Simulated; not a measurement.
# Zone-centre vibrations of GaN

GaN in the cubic space group F4̄3m; a = 4.549 Å. The modes were computed with PBE by linear response (a plane-wave cutoff of 420 eV and 12 × 12 × 12 k-points), at the computed lattice constants. Each line is drawn with a width of 12 cm⁻¹, chosen for the plot; the lines are those of transverse modes, and the longitudinal ones of polar modes lie higher.

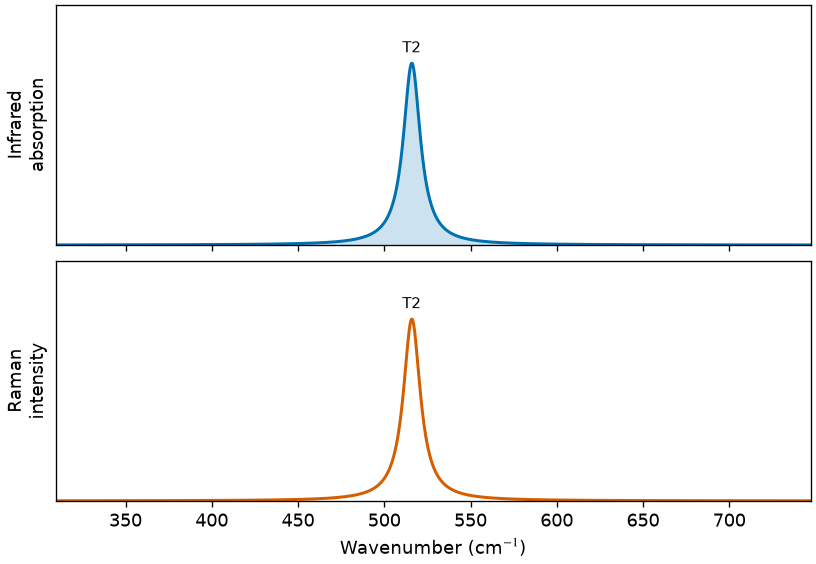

With two atoms in the primitive cell there are 3 optical modes. The two transverse ones lie at 516.0 cm⁻¹; the longitudinal one is lifted by its electric field. The crystal lacks a centre of inversion, which lets a mode appear in both spectra: 516 cm⁻¹. The vibrations raise the dielectric constant from 6.14 (electrons alone) to 11.00. By the Lyddane–Sachs–Teller relation the longitudinal partner of the single infrared mode then lies at 690 cm⁻¹.

Run time: 89 s on 4 threads of Arm Neoverse V1, shared host (DFPT phonons and Raman tensors, PBE, GaN, 2 atoms, k-mesh 12×12×12, cutoff 420 eV).
